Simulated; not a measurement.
C3H5ClOSi: molecular dynamics (part 1 of 2)

The run: molecular dynamics of C3H5ClOSi. Method and program: UKS r2SCAN-rvv10/6-31G*.

The geometry comes from this level: PBE0-D4/def2-TZVP. Figures and captions count atoms from 1; the log counts them from 0 in places.

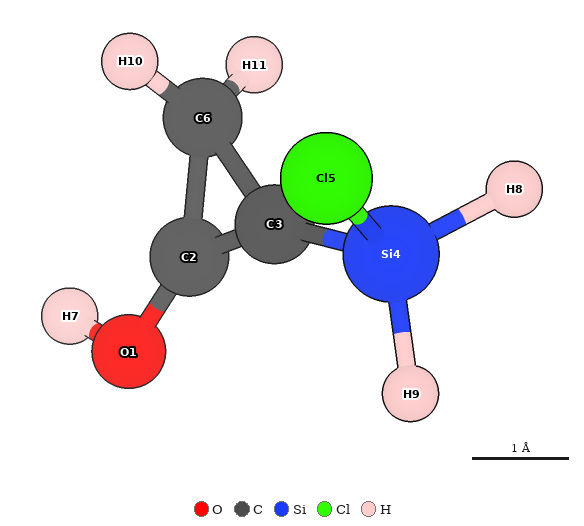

Figure 1. The input geometry (ball-and-stick view, seen at a tilt; atoms are numbered from 1 in the order of the input). Bond lengths as drawn: Cl–Si 2.06 Å, C–C 1.30 to 1.55 Å, C–H 1.09 Å, C–O 1.32 Å, C–Si 1.81 Å, H–O 0.96 Å and H–Si 1.48 Å.

### Input
```yaml
crystal:
  periodic: [false, false, false]
  atoms:
    - {symbol: O, position_ang: [-1.400493, -0.379139, 1.977833]}
    - {symbol: C, position_ang: [-0.558436, 0.093641, 1.077944]}
    - {symbol: C, position_ang: [-0.060391, -0.033937, -0.112328]}
    - {symbol: Si, position_ang: [0.163773, -0.838333, -1.718432]}
    - {symbol: Cl, position_ang: [2.093513, -1.548510, -1.879870]}
    - {symbol: C, position_ang: [0.429836, 1.128207, 0.795192]}
    - {symbol: H, position_ang: [-1.359095, 0.172278, 2.766410]}
    - {symbol: H, position_ang: [-0.020642, 0.125986, -2.827334]}
    - {symbol: H, position_ang: [-0.759372, -1.986914, -1.860333]}
    - {symbol: H, position_ang: [1.427288, 1.063016, 1.233115]}
    - {symbol: H, position_ang: [0.109519, 2.146704, 0.568603]}
basis:
  gaussian: {orbitals: "6-31G*"}
magnetization: {spin_polarized: true, initial_magnetization: 0}
hamiltonian: {xc: {name: r2SCAN}, dispersion: rvv10}
md: {timestep: 1 fs, n_steps: 50, ensemble: nve, temperature: 500, initial_velocities: maxwell_boltzmann, seed: 464}
```

Machine: 4 threads of Intel Xeon, 15 GiB of memory available, shared host.

Launch command:
```bash
dft run in.yaml --threads 4 --pin off --events-out ev --progress --plain --max-ram 10444MiB
```

### Output
```
Functional definition: r2SCAN+rVV10
  name "r2SCAN+rVV10"
  cite "Furness, Kaplan, Ning, Perdew & Sun, J. Phys. Chem. Lett. 11, 8208 (2020) doi:10.1021/acs.jpclett.0c02405"
  cite "Furness, Kaplan, Ning, Perdew & Sun, J. Phys. Chem. Lett. 11, 9248 (2020) doi:10.1021/acs.jpclett.0c03077"
  cite "Vydrov & Van Voorhis, J. Chem. Phys. 133, 244103 (2010) doi:10.1063/1.3521275"
  cite "Sabatini, Gorni & de Gironcoli, Phys. Rev. B 87, 041108(R) (2013) doi:10.1103/PhysRevB.87.041108"
  cite "Ning et al., Phys. Rev. B 106, 075422 (2022) doi:10.1103/PhysRevB.106.075422"
  parent "r2scan"
  parameter k0 = 0.174
  parameter k1 = 0.065
  parameter a1 = 4.9479
  exchange = r2scan_x(k0 = k0, k1 = k1, a1 = a1)
  correlation = r2scan_c + rvv10(11.95, 0.0093)
1277 factors; their error is unknown
mean field evaluation 1: about -25624.5988 eV, gradient 3.7e1 eV
mean field evaluation 2: about -25620.1506 eV, gradient 4.7e1 eV
mean field evaluation 4: about -25630.5270 eV, gradient 4.6e0 eV
mean field evaluation 8: about -25630.6310 eV, gradient 8.0e-2 eV
mean field evaluation 16: about -25630.5296 eV, gradient 2.3e-4 eV
mean field -25630.52963349 eV, -941.9045910337 hartree, gradient 4.4e-5 eV, S^2 0.000000; 0 other end points of the search recorded, 0 dependent functions left out
the calculation of the forces begins
reference -25630.52964406 eV, -941.9045914221 hartree; 31, 31 occupied and 77, 77 virtual orbitals, 1277 factors
md step     0: t =     0.00 fs  T =   500.0 K  F+E_penalty+E_count = -25630.52963349 eV  E_kin = 0.581670 eV  conserved = -25629.94796349 eV  (33 SCF iters)
these checks for a lower state are left out or cut short: starts, cluster_reference, orbital_swaps, neighbouring_geometries, increment
1277 factors; their error is unknown
mean field -25630.51116712 eV, -941.9039124074 hartree, gradient 1.3e-5 eV, S^2 0.000000; 0 other end points of the search recorded, 0 dependent functions left out
the calculation of the forces begins
reference -25630.51117770 eV, -941.9039127960 hartree; 31, 31 occupied and 77, 77 virtual orbitals, 1277 factors
md step     1: t =     1.00 fs  T =   484.9 K  F+E_penalty+E_count = -25630.51116712 eV  E_kin = 0.564127 eV  conserved = -25629.94703978 eV  (37 SCF iters)
[... from here on the SCF iterations and repeated set-up lines of each step are left out, up to the last step ...]
md step     2: t =     2.00 fs  T =   424.4 K  F+E_penalty+E_count = -25630.43760485 eV  E_kin = 0.493697 eV  conserved = -25629.94390791 eV  (36 SCF iters)
md step     3: t =     3.00 fs  T =   355.1 K  F+E_penalty+E_count = -25630.35512789 eV  E_kin = 0.413143 eV  conserved = -25629.94198538 eV  (38 SCF iters)
md step     4: t =     4.00 fs  T =   301.9 K  F+E_penalty+E_count = -25630.29357075 eV  E_kin = 0.351229 eV  conserved = -25629.94234216 eV  (38 SCF iters)
md step     5: t =     5.00 fs  T =   262.3 K  F+E_penalty+E_count = -25630.24867712 eV  E_kin = 0.305137 eV  conserved = -25629.94354004 eV  (38 SCF iters)
md step     6: t =     6.00 fs  T =   224.1 K  F+E_penalty+E_count = -25630.20404163 eV  E_kin = 0.260754 eV  conserved = -25629.94328738 eV  (38 SCF iters)
md step     7: t =     7.00 fs  T =   191.3 K  F+E_penalty+E_count = -25630.16436726 eV  E_kin = 0.222591 eV  conserved = -25629.94177634 eV  (38 SCF iters)
md step     8: t =     8.00 fs  T =   179.4 K  F+E_penalty+E_count = -25630.15069016 eV  E_kin = 0.208650 eV  conserved = -25629.94204006 eV  (38 SCF iters)
md step     9: t =     9.00 fs  T =   185.1 K  F+E_penalty+E_count = -25630.15924414 eV  E_kin = 0.215288 eV  conserved = -25629.94395647 eV  (38 SCF iters)
md step    10: t =    10.00 fs  T =   187.3 K  F+E_penalty+E_count = -25630.16258072 eV  E_kin = 0.217904 eV  conserved = -25629.94467642 eV  (38 SCF iters)
md step    11: t =    11.00 fs  T =   177.4 K  F+E_penalty+E_count = -25630.14981631 eV  E_kin = 0.206426 eV  conserved = -25629.94339042 eV  (38 SCF iters)
md step    12: t =    12.00 fs  T =   169.7 K  F+E_penalty+E_count = -25630.13933860 eV  E_kin = 0.197421 eV  conserved = -25629.94191711 eV  (38 SCF iters)
md step    13: t =    13.00 fs  T =   180.7 K  F+E_penalty+E_count = -25630.15239950 eV  E_kin = 0.210272 eV  conserved = -25629.94212797 eV  (38 SCF iters)
md step    14: t =    14.00 fs  T =   209.0 K  F+E_penalty+E_count = -25630.18644370 eV  E_kin = 0.243152 eV  conserved = -25629.94329218 eV  (38 SCF iters)
md step    15: t =    15.00 fs  T =   242.7 K  F+E_penalty+E_count = -25630.22565359 eV  E_kin = 0.282293 eV  conserved = -25629.94336041 eV  (38 SCF iters)
md step    16: t =    16.00 fs  T =   279.0 K  F+E_penalty+E_count = -25630.26789463 eV  E_kin = 0.324611 eV  conserved = -25629.94328324 eV  (38 SCF iters)
md step    17: t =    17.00 fs  T =   315.6 K  F+E_penalty+E_count = -25630.31193356 eV  E_kin = 0.367152 eV  conserved = -25629.94478122 eV  (36 SCF iters)
md step    18: t =    18.00 fs  T =   337.3 K  F+E_penalty+E_count = -25630.33760395 eV  E_kin = 0.392377 eV  conserved = -25629.94522709 eV  (38 SCF iters)
md step    19: t =    19.00 fs  T =   340.0 K  F+E_penalty+E_count = -25630.33918741 eV  E_kin = 0.395531 eV  conserved = -25629.94365657 eV  (38 SCF iters)
md step    20: t =    20.00 fs  T =   339.4 K  F+E_penalty+E_count = -25630.33798380 eV  E_kin = 0.394873 eV  conserved = -25629.94311069 eV  (38 SCF iters)
md step    21: t =    21.00 fs  T =   341.7 K  F+E_penalty+E_count = -25630.34199502 eV  E_kin = 0.397485 eV  conserved = -25629.94450965 eV  (38 SCF iters)
md step    22: t =    22.00 fs  T =   332.1 K  F+E_penalty+E_count = -25630.33190953 eV  E_kin = 0.386367 eV  conserved = -25629.94554299 eV  (38 SCF iters)
md step    23: t =    23.00 fs  T =   299.9 K  F+E_penalty+E_count = -25630.29333171 eV  E_kin = 0.348916 eV  conserved = -25629.94441614 eV  (38 SCF iters)
md step    24: t =    24.00 fs  T =   259.9 K  F+E_penalty+E_count = -25630.24419355 eV  E_kin = 0.302353 eV  conserved = -25629.94184052 eV  (38 SCF iters)
md step    25: t =    25.00 fs  T =   241.8 K  F+E_penalty+E_count = -25630.22243665 eV  E_kin = 0.281284 eV  conserved = -25629.94115247 eV  (38 SCF iters)
md step    26: t =    26.00 fs  T =   252.7 K  F+E_penalty+E_count = -25630.23752870 eV  E_kin = 0.293980 eV  conserved = -25629.94354891 eV  (38 SCF iters)
md step    27: t =    27.00 fs  T =   266.0 K  F+E_penalty+E_count = -25630.25499578 eV  E_kin = 0.309441 eV  conserved = -25629.94555510 eV  (38 SCF iters)
md step    28: t =    28.00 fs  T =   257.6 K  F+E_penalty+E_count = -25630.24471024 eV  E_kin = 0.299694 eV  conserved = -25629.94501646 eV  (38 SCF iters)
md step    29: t =    29.00 fs  T =   233.5 K  F+E_penalty+E_count = -25630.21459181 eV  E_kin = 0.271657 eV  conserved = -25629.94293439 eV  (37 SCF iters)
md step    30: t =    30.00 fs  T =   218.0 K  F+E_penalty+E_count = -25630.19555007 eV  E_kin = 0.253617 eV  conserved = -25629.94193285 eV  (38 SCF iters)
md step    31: t =    31.00 fs  T =   222.1 K  F+E_penalty+E_count = -25630.20170996 eV  E_kin = 0.258380 eV  conserved = -25629.94333020 eV  (38 SCF iters)
md step    32: t =    32.00 fs  T =   231.5 K  F+E_penalty+E_count = -25630.21369357 eV  E_kin = 0.269307 eV  conserved = -25629.94438619 eV  (38 SCF iters)
md step    33: t =    33.00 fs  T =   235.5 K  F+E_penalty+E_count = -25630.21703903 eV  E_kin = 0.273992 eV  conserved = -25629.94304701 eV  (37 SCF iters)
md step    34: t =    34.00 fs  T =   246.0 K  F+E_penalty+E_count = -25630.22858633 eV  E_kin = 0.286146 eV  conserved = -25629.94244061 eV  (36 SCF iters)
md step    35: t =    35.00 fs  T =   268.0 K  F+E_penalty+E_count = -25630.25572074 eV  E_kin = 0.311717 eV  conserved = -25629.94400375 eV  (39 SCF iters)
md step    36: t =    36.00 fs  T =   285.2 K  F+E_penalty+E_count = -25630.27664676 eV  E_kin = 0.331738 eV  conserved = -25629.94490883 eV  (38 SCF iters)
md step    37: t =    37.00 fs  T =   285.7 K  F+E_penalty+E_count = -25630.27679303 eV  E_kin = 0.332372 eV  conserved = -25629.94442100 eV  (37 SCF iters)
md step    38: t =    38.00 fs  T =   273.7 K  F+E_penalty+E_count = -25630.26208626 eV  E_kin = 0.318358 eV  conserved = -25629.94372873 eV  (39 SCF iters)
md step    39: t =    39.00 fs  T =   258.1 K  F+E_penalty+E_count = -25630.24343553 eV  E_kin = 0.300205 eV  conserved = -25629.94323049 eV  (38 SCF iters)
md step    40: t =    40.00 fs  T =   246.6 K  F+E_penalty+E_count = -25630.22952217 eV  E_kin = 0.286858 eV  conserved = -25629.94266368 eV  (39 SCF iters)
md step    41: t =    41.00 fs  T =   247.0 K  F+E_penalty+E_count = -25630.22954279 eV  E_kin = 0.287371 eV  conserved = -25629.94217185 eV  (38 SCF iters)
md step    42: t =    42.00 fs  T =   265.0 K  F+E_penalty+E_count = -25630.25084234 eV  E_kin = 0.308278 eV  conserved = -25629.94256447 eV  (39 SCF iters)
md step    43: t =    43.00 fs  T =   293.8 K  F+E_penalty+E_count = -25630.28621587 eV  E_kin = 0.341753 eV  conserved = -25629.94446294 eV  (38 SCF iters)
md step    44: t =    44.00 fs  T =   310.7 K  F+E_penalty+E_count = -25630.30723460 eV  E_kin = 0.361452 eV  conserved = -25629.94578283 eV  (39 SCF iters)
md step    45: t =    45.00 fs  T =   300.3 K  F+E_penalty+E_count = -25630.29403518 eV  E_kin = 0.349305 eV  conserved = -25629.94472983 eV  (38 SCF iters)
md step    46: t =    46.00 fs  T =   273.1 K  F+E_penalty+E_count = -25630.26074464 eV  E_kin = 0.317761 eV  conserved = -25629.94298365 eV  (38 SCF iters)
md step    47: t =    47.00 fs  T =   250.3 K  F+E_penalty+E_count = -25630.23360276 eV  E_kin = 0.291209 eV  conserved = -25629.94239353 eV  (37 SCF iters)
md step    48: t =    48.00 fs  T =   240.1 K  F+E_penalty+E_count = -25630.22240891 eV  E_kin = 0.279273 eV  conserved = -25629.94313609 eV  (38 SCF iters)
md step    49: t =    49.00 fs  T =   234.9 K  F+E_penalty+E_count = -25630.21710454 eV  E_kin = 0.273259 eV  conserved = -25629.94384596 eV  (38 SCF iters)
these checks for a lower state are left out or cut short: starts, cluster_reference, orbital_swaps, neighbouring_geometries, increment
1277 factors; their error is unknown
mean field -25630.20919696 eV, -941.8928152087 hartree, gradient 1.2e-5 eV, S^2 0.000000; 0 other end points of the search recorded, 0 dependent functions left out
the calculation of the forces begins
reference -25630.20920744 eV, -941.8928155937 hartree; 31, 31 occupied and 77, 77 virtual orbitals, 1277 factors
1277 factors; their error is unknown
mean field evaluation 416: about -25630.2285 eV, gradient 4.1e0 eV
mean field -25630.20919696 eV, -941.8928152087 hartree, gradient 3.7e-5 eV, S^2 0.000000; 1 other end points of the search recorded, 0 dependent functions left out
the calculation of the forces begins
reference -25630.20920744 eV, -941.8928155936 hartree; 31, 31 occupied and 77, 77 virtual orbitals, 1277 factors
md step    50: t =    50.00 fs  T =   229.0 K  F+E_penalty+E_count = -25630.20919696 eV  E_kin = 0.266358 eV  conserved = -25629.94283870 eV  (36 SCF iters)
```

Time and hardware: the run behind this (11 atoms in its input) took 2.2 min of wall time on 4 threads of Intel Xeon 6975P-C. The machine was shared with other jobs. The program was a development build.
